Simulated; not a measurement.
# LiF: infrared lines

LiF in the hexagonal space group P6₃mc; a = 3.031 Å and c = 4.655 Å. The modes were computed with LDA by linear response (a plane-wave cutoff of 420 eV and 9 × 9 × 6 k-points), at the computed lattice constants. Each line is drawn with a width of 6 cm⁻¹, chosen for the plot; the lines are those of transverse modes, and the longitudinal ones of polar modes lie higher.

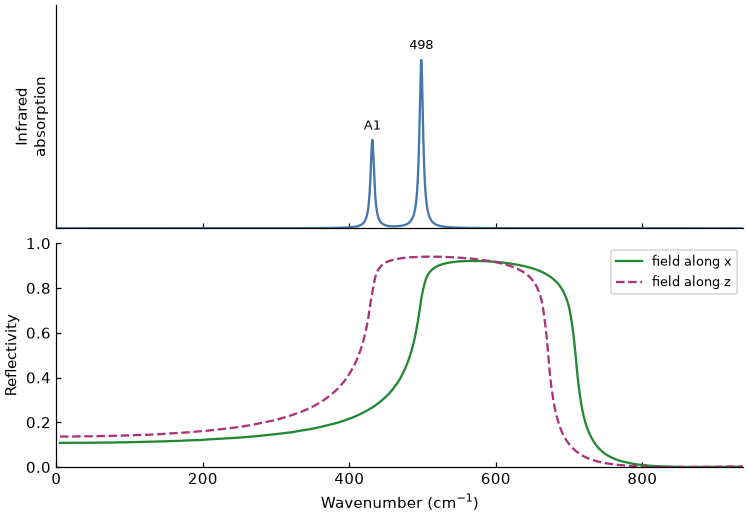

## Exercises

1. At which wavenumber is the strongest infrared line?
2. How many lines does the infrared spectrum show, counting those above 3 % of the strongest?

## Answers

1. 498.2 cm⁻¹.
2. Two, although there are 9 optical modes at the zone centre.

With the field along x more than 80 % of the light is reflected from about 500 to 690 cm⁻¹: the reststrahlen band. The reflectivity treats each mode as an oscillator whose damping is assumed to be 2 % of its frequency.

LiF normally takes another structure (Fm3̄m).

Run time: 25 s on 2 threads of Arm Neoverse V2, shared host (DFPT phonons, LDA, LiF, 4 atoms, k-mesh 9×9×6, cutoff 420 eV).
